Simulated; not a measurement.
# Relaxation around an O vacancy in ZnO

An O vacancy in ZnO, a crystal with space group P6₃mc: charge state +2, in a supercell of 71 atoms. The atoms were relaxed with r²SCAN.

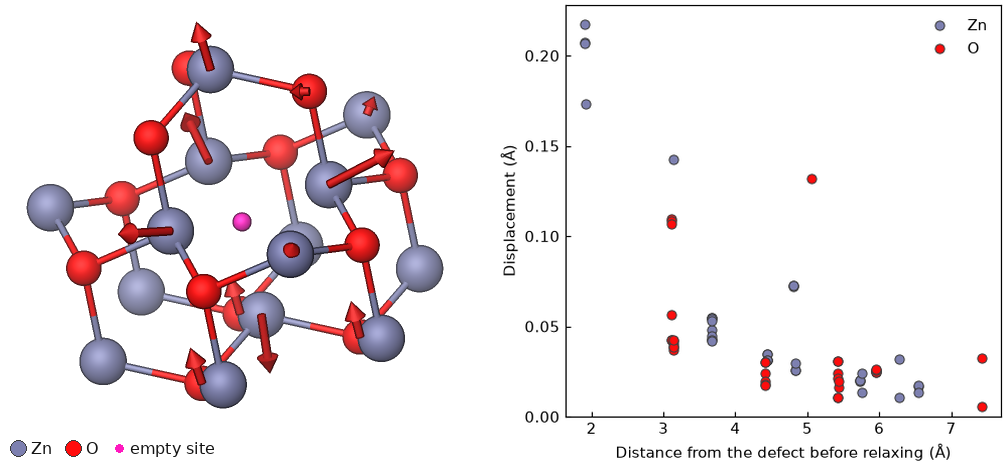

Left: the surroundings of the defect before relaxing, with arrows 7 times as long as the displacements. Right: how far each atom moves.

The nearest neighbours of the empty site are four Zn. Their distance from it grows from 1.91 to 2.11 Å on average. The largest displacement is 0.22 Å; beyond 4.7 Å, half the shortest distance between a defect and its periodic image, no atom moves by more than 0.14 Å.

Cost of the run (relaxation of atoms, r2SCAN, Zn36O35, 71 atoms, charge +2, k-mesh 1×1×1, cutoff 500 eV): 3.4 min of wall time on 4 threads of Arm Neoverse V2, shared host.
